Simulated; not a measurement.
# Spin-resolved bands of K₃MoF₆

K₃MoF₆ in the cubic space group Fm3̄m; a = 8.993 Å. Its bands are unfolded onto a lattice whose cell is two times smaller. The run ends with a net moment of 3.0 μB a cell. Taken from an r²SCAN calculation by the program (a plane-wave cutoff of 500 eV and 6 × 6 × 6 k-points). Zero is the highest filled state on the path.

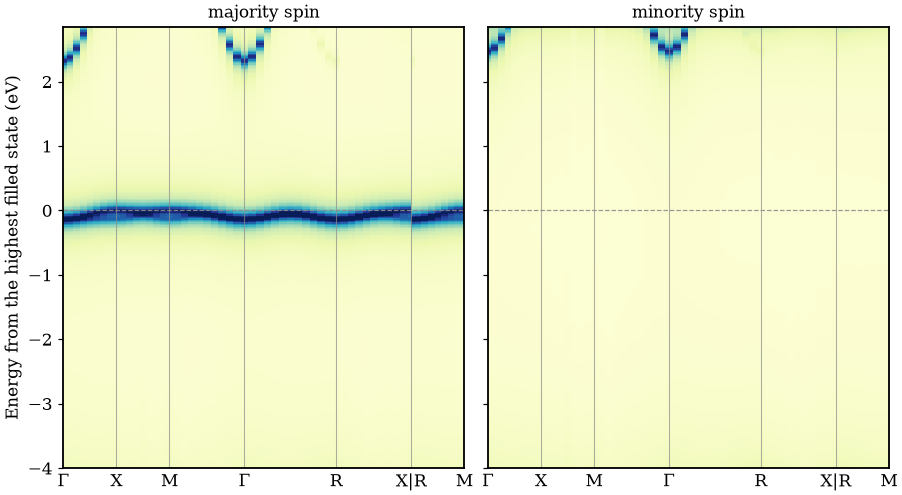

Both spins have a gap on this path: 2.32 eV for the majority, 7.14 eV for the minority. The state was reached from one start with parallel moments; other magnetic orders weren't compared here. For this picture levels are drawn 120 meV wide (full width at half height); dark means much weight. The run says nothing on whether this crystal structure is the stable one. Spin–orbit coupling is left out.

Measured cost: 88 s on 4 threads of AMD EPYC 7R13 (Zen 3), shared host (SCF, states at listed k-points, bands and DOS, r2SCAN, spin-polarised, K3MoF6, 10 atoms, k-mesh 6×6×6, cutoff 500 eV, dense mesh 8×8×8).
